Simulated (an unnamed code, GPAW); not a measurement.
# Energy-loss spectra of SbP (model structure) at finite momentum

What would EELS show for SbP (model structure) at finite q? The cell was made here by substitution or stacking, whether or not such a phase is known. The cell is first relaxed with the unnamed code.

Program: GPAW 26.7.0. Level of theory: DFT, LDA, plane-wave PAW (GPAW data sets), scalar-relativistic, RPA, finite momentum transfer. Results are calculated unless marked as measured.

### Step 1. The structure

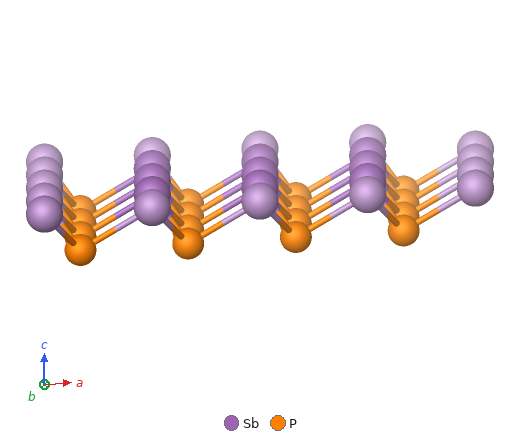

The cell as given, nearly edge on (antimony purple, phosphorus orange). 3×3×1 cells are drawn. Some periodic images of atoms are drawn too.

The cell holds 2 atoms: 1 Sb and 1 P. Its edges and angles: a = 3.895 Å, b = 3.895 Å, c = 26.468 Å, α = 90.0°, β = 90.0°, γ = 60.0°. All As replaced by P in a single layer of SbAs. Vacuum lies along c. The height across the vacuum is the one that the program set for its solve, not the one typed.

### Step 2. Relaxation

The structure was built or cut out here, so it is relaxed before any spectrum is computed.

This step: DFT, LDA, plane-wave PAW, default files, scalar-relativistic, relaxation (unnamed code).

Contents of input.yaml:

```yaml
crystal:
  lattice:
    - [3.8952475279, 0.0, 0.0]
    - [1.9476237639, 3.3733833132, 0.0]
    - [0.0, 0.0, 17.39222307]
  atoms:
    - { symbol: Sb, position: [0.6666666667, 0.6666666667, 0.53834886] }
    - { symbol: P, position: [0.0, 0.0, 0.46165114] }
  periodic: [true, true, false]
kpoints:
  mp_grid: { grid: [7, 7, 1] }
scf:
  occupations: { method: fermi_dirac, width: 0.05 }
hamiltonian:
  xc: lda
output:
  forces: true
  stress: true
relax:
  f_tol: 0.02
  max_steps: 50
  cell: {}
```

Command:

```
> dft run input.yaml --threads 1 --pin off --max-ram 4096MiB --backend cpu --events-out ev --progress --plain --runs-dir out
```

Numbers of over 12 decimals in the logs are rounded to 6 here.

The program printed:

```text
[...]
F+E_penalty+E_count = -7061.21878864 eV   max|allowed force component| = 1.477e-3 eV/Å   (the final SCF, on the basis selected at the relaxed cell)
  cell:  # Å, volume = 305.0504 Å³
    - [3.648051, 2.7035555478482426e-11, 0]
    - [1.824025, 3.159305, 0]
    - [0, 0, 26.467888]
  atoms:
    - { symbol: Sb, position: [0.666667, 0.666667, 0.355536] }
    - { symbol: P, position: [2.589854667985386e-19, -5.179709335904291e-19, 0.301570] }
[key lines of the parts left out:]
SCF converged after 6 iterations
Free energy (F): -7061.218789 eV
Fermi energy:    -4.883022 eV
P = ½ c Tr σ = -0.0099 N/m
```

It took 16 s on 1 thread of Arm Neoverse V2, shared host; peak memory 0.39 GiB.

With the open boundary the program solves in a cell lengthened to 26.5 Å along the normal; volumes below are of that cell.

The steps of the relaxation:

```
step  energy less that of the first step (eV)  largest force component (eV/Å)  volume (Å³)
   1                                   0.0000                          0.1725       347.79
   2                                  -0.1127                          1.1346       315.03
   3                                  -0.1820                          0.1656       307.28
   4                                  -0.1838                          0.0181       304.49
   5                                  -0.1838                          0.0006       305.05
  6*                                  -0.1825                          0.0015       305.05
```

Relaxation steps marked * repeat the geometry before them on a plane-wave basis chosen anew for their cell, so energy and pressure can jump there.

Forces are held to the 6 operations that the run works with; a distortion that breaks them can't arise in this run.

```
cell as run  before  after  change
      a (Å)   3.895  3.648  -6.3 %
      b (Å)   3.895  3.648  -6.3 %
```

The atoms that moved most (Å, along periodic axes as changes of fractional coordinates times the final cell, across vacuum about the mean position):

```
atom     dx     dy      dz  length
 Sb1  0.000  0.000   0.047   0.047
  P2  0.000  0.000  -0.047   0.047
```

The relaxed structure:

```
Sb P
1.0
     3.64805    0.00000    0.00000
     1.82403    3.15930    0.00000
     0.00000    0.00000   26.46789
Sb P
1 1
Direct
  0.66667 0.66667 0.35554
  0.00000 0.00000 0.30157
```

The relaxation ends with a largest force component of 0.0015 eV/Å.

### Step 3. Ground state

The self-consistent density comes first; it also tells whether there is a gap, which decides the occupations and the need for a Drude term.

This step: DFT, LDA, plane-wave PAW (GPAW data sets), scalar-relativistic, ground state (GPAW 26.7.0).

The cell differs from the one that the last finished run ended in (c 26.468 → 17.392 Å).

Contents of gs.py:

```python
from ase import Atoms
from ase.dft.bandgap import bandgap
from gpaw import GPAW, PW, FermiDirac

atoms = Atoms(['Sb', 'P'],
              cell=[[3.648050726748, -0.000000000029, 0.000000000000],
                    [1.824025363399, 3.159304603644, 0.000000000000],
                    [0.000000000000, 0.000000000000, 17.392223070000]],
              scaled_positions=[[0.666666666667, 0.666666666667, 0.541063592300],
                                [0.000000000000, 1.000000000000, 0.458936407700]],
              pbc=[True, True, False])
atoms.calc = GPAW(mode=PW(500), xc='LDA', kpts={'size': (7, 7, 1), 'gamma': True},
                  occupations=FermiDirac(0.05), maxiter=150, txt='gs.txt')
print('energy (eV)', atoms.get_potential_energy())
print('Fermi level (eV)', atoms.calc.get_fermi_level())
print('valence electrons', atoms.calc.get_number_of_electrons())
print('gap (eV)', bandgap(atoms.calc, output=None)[0])
print('direct gap (eV)', bandgap(atoms.calc, direct=True, output=None)[0])
atoms.calc.write('gs.gpw')
```

Command:

```
> OMP_NUM_THREADS=1 python gs.py
```

The program printed:

```text
__  _  _
 | _ |_)|_||  |
 |__||  | ||/\| - 26.7.0

Versions:
  Python: 3.12.14
  ASE:    3.29.0
  Numpy:  2.5.5
  Scipy:  1.18.1
  Libxc:  7.0.0

Input parameters:
  mode=PW(ecut=500.0),
  kpts=MonkhorstPack(size=(7, 7, 1), gamma=True),
  maxiter=150,
  occupations=Occupations(name='fermi-dirac', width=0.05, fixmagmom=False),
  xc=XC(name='LDA')

Diagonalizing LCAO Hamiltonian
Converting LCAO to pw mode

           Sb

[...]
|         11 |         0.803 |     0.000 |
|         12 |         0.803 |     0.000 |

Gap: 1.641 eV
Transition (v -> c):
  (s=0, k=0, n=9, [0.00, 0.00, 0.00]) -> (s=0, k=3, n=10, [0.29, 0.29, 0.00])
Direct/indirect transitions are different
Direct gap: 2.017 eV
Transition at: (s=0, k=3, n=9, [0.29, 0.29, 0.00])
vacuum-level: 2.749  # V

--- standard output ---
energy (eV) -10.560330
Fermi level (eV) -2.144120
valence electrons 20.0
gap (eV) 1.641393
direct gap (eV) 2.016786
[key lines of the parts left out:]
Converged in 11 steps
Free energy:     -10.560330
dipole moment: (-12.293229, -7.097499, 0.058679)  # |e|*Ang
```

Read-outs, printed or worked out from the files:

- energy: -10.56 eV
- Fermi energy: -2.144 eV
- gap on the k-mesh: 1.641 eV
- direct gap on the mesh: 2.017 eV
- electrons: 20

There is a gap, 1.64 eV on this mesh (points off the mesh can give less).

### Step 4. Bands for the response

The response needs many more empty bands than the density does.

This step: DFT, LDA, plane-wave PAW (GPAW data sets), scalar-relativistic, bands at fixed density (GPAW 26.7.0).

Contents of nscf.py:

```python
from ase.dft.bandgap import bandgap
from gpaw import GPAW, FermiDirac

calc = GPAW('gs.gpw').fixed_density(kpts={'size': (24, 24, 1), 'gamma': True}, nbands=47, convergence={'bands': 41},
                                    occupations=FermiDirac(0.001), txt='nscf.txt')
print('gap (eV)', bandgap(calc, output=None)[0])
print('direct gap (eV)', bandgap(calc, direct=True, output=None)[0])
print('top band over the Fermi level (eV)', min(calc.get_eigenvalues(kpt=k)[40] for k in range(len(calc.get_ibz_k_points()))) - calc.get_fermi_level())
calc.write('full.gpw', mode='all')
```

Command:

```
> OMP_NUM_THREADS=1 python nscf.py
```

The program printed:

```text
Diagonalizing LCAO Hamiltonian
Converting LCAO to pw mode
convergence criteria:
- Maximum integral of absolute [eigenst]ate change: 4e-08 eV^2 / valence electron
maximum number of iterations: 150

SCF iterations
|iter     |      energy | eigst |  dens |
|iter:   1||             | +3.62 |       |
|iter:   2||             | +2.29 |       |
|iter:   3||             | +1.53 |       |
[...]
|iter:  17||             | -6.97 |       |
|iter:  18||             | -7.34 |       |
|iter:  19||             | -7.62c|       |
SCF steps: 19
  __  _  _
 | _ |_)|_||  |
 |__||  | ||/\| - 26.7.0

Versions:
  Python: 3.12.14
  ASE:    3.29.0
  Numpy:  2.5.5
  Scipy:  1.18.1
  Libxc:  7.0.0

Input parameters:
  mode=PW(ecut=500.0),
  convergence={'bands': 41},
  gpts=array([20, 20, 90]),
  kpts=MonkhorstPack(size=(24, 24, 1), gamma=True),
  maxiter=150,
  nbands=47,
  occupations=Occupations(name='fermi-dirac', width=0.001, fixmagmom=False),
  parallel={},
  xc=XC(name='LDA')

--- standard output ---
gap (eV) 1.560175
direct gap (eV) 2.013535
top band over the Fermi level (eV) 16.977614
```

Read-outs, printed or worked out from the files:

```
gap on the k-mesh      : 1.560 eV
direct gap on the mesh : 2.014 eV
```

### Step 5. Loss at finite momentum

At finite momentum transfer the loss function −Im 1/ε shows plasmons and single-particle transitions.

This step: DFT, LDA, plane-wave PAW (GPAW data sets), scalar-relativistic, RPA, finite momentum transfer (GPAW 26.7.0).

Contents of eels.py:

```python
import numpy as np
from gpaw.response.df import DielectricFunction

df = DielectricFunction('full.gpw', frequencies={'type': 'nonlinear', 'domega0': 0.03, 'omega2': 8},
                        ecut=30,
                        eta=0.1,
                        nbands=41,
                        truncation='2D',
                        txt='df.txt')
for i, q_c in enumerate([[0.0833333333, 0.0000000000, 0.0000000000], [0.1666666667, 0.0000000000, 0.0000000000], [0.3333333333, 0.0000000000, 0.0000000000], [0.5000000000, 0.0000000000, 0.0000000000], [0.7500000000, 0.0000000000, 0.0000000000], [1.0000000000, 0.0000000000, 0.0000000000]]):
    df.get_eels_spectrum(xc='RPA', q_c=np.array(q_c), filename=f'eels_{i}.csv')
```

Command:

```
> OMP_NUM_THREADS=1 python eels.py
```

The program printed:

```text
Using integrator: PointIntegrator
NonLinearFrequencyDescriptor(from 0.000 to 48.709 eV, 462 points)
Nonperiodic BCs:  [False False  True]
Using integrator: PointIntegrator
NonLinearFrequencyDescriptor(from 0.000 to 48.709 eV, 462 points)
Nonperiodic BCs:  [False False  True]

Calculating chi0 body with:
    Ground state adapter containing:
    Number of spins: 1
    Number of kpoints: 576
    Number of irreducible kpoints: 61
    Number of completely occupied states: 10
    Number of partially occupied states: 10

    Linear response parametrization:
    q_c: [0.0833333333, 0.0, 0.0]
    Number of frequency points: 462
    Planewave cutoff: 30.0
    Number of bands: 41
    Number of planewaves: 79
    Broadening (eta): 0.1

Integrating chi0 body.

Symmetries of q_c:
    Direct symmetries (Uq -> q): 2
    Indirect symmetries (TUq -> q): 0
In total 2 allowed symmetries.

300 groups of equivalent kpoints. 47.916667% reduction.

Integral kind: spectral function
```

This step gave:

- centre of weight of the strongest loss peak in the window: 8.943 eV

The loss function −Im 1/ε(q,E) has structure finer than the step of the table below, so its rows give means over 2 eV, whole bins alone (the curve runs from 0 to 17.0 eV). Peaks (eV: height): q = 0.17 Å⁻¹ 8.7: 1.94; q = 0.33 Å⁻¹ 8.9: 0.760, 13.3: 0.989; q = 0.66 Å⁻¹ 7.8: 0.380; q = 0.99 Å⁻¹ 8.5: 0.199, 16.4: 0.291; q = 1.49 Å⁻¹ 11.0: 0.110, 13.2: 0.124.

The momentum lies along (0.87, -0.50, 0.00); shown as far as the bands summed reach, 17 eV; for a sheet the height is as the program scales it. The loss function −Im 1/ε(q,E) by energy loss; means over each step:

```
energy loss (eV)  q = 0.17 Å⁻¹  q = 0.33 Å⁻¹  q = 0.66 Å⁻¹  q = 0.99 Å⁻¹  q = 1.49 Å⁻¹
               2        0.0340        0.0245        0.0173        0.0122       0.00625
               4         0.186        0.0702        0.0505        0.0409        0.0253
               6         0.499         0.166        0.0811        0.0870        0.0503
               8          1.35         0.487         0.249         0.139        0.0659
              10          1.17         0.631         0.192         0.128        0.0914
              12         0.792         0.837         0.253         0.128        0.0982
              14         0.324         0.717         0.408         0.172         0.109
```

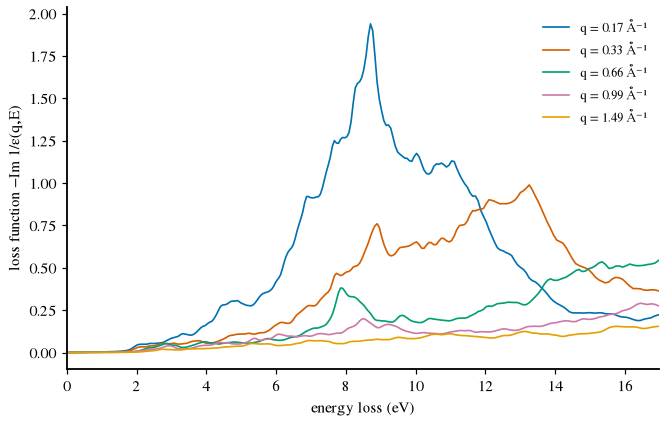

Loss function −Im 1/ε(q,E), plotted against energy loss.

### Step 6. Results

```yaml
centre_of_weight_of_the_strongest_loss_peak_in_the_window: 8.94 eV
```

**Reading.** At q = 0.17 Å⁻¹ the loss function has distinct maxima near 8.7 eV and 11.1 eV. Heights and fine structure depend on the k-mesh and the broadening typed. Spin-orbit coupling is left out although heavy atoms are present. The window ends at 17 eV, and stronger loss can lie above it. Excitons are missing, and the LDA gap shifts the onset of loss.

[Machine, clock and banner lines and Python warnings are left out of the logs.]

[Logs are printed without paths, hosts, clocks, repeated set-up lines and the standing remarks that a program may print on its own settings, such as how far it seeks lower states.]

[Hosts, paths, dates, database ids (printed as entryN), source tags and the programs' standing remarks are cut or masked in the printed files.]
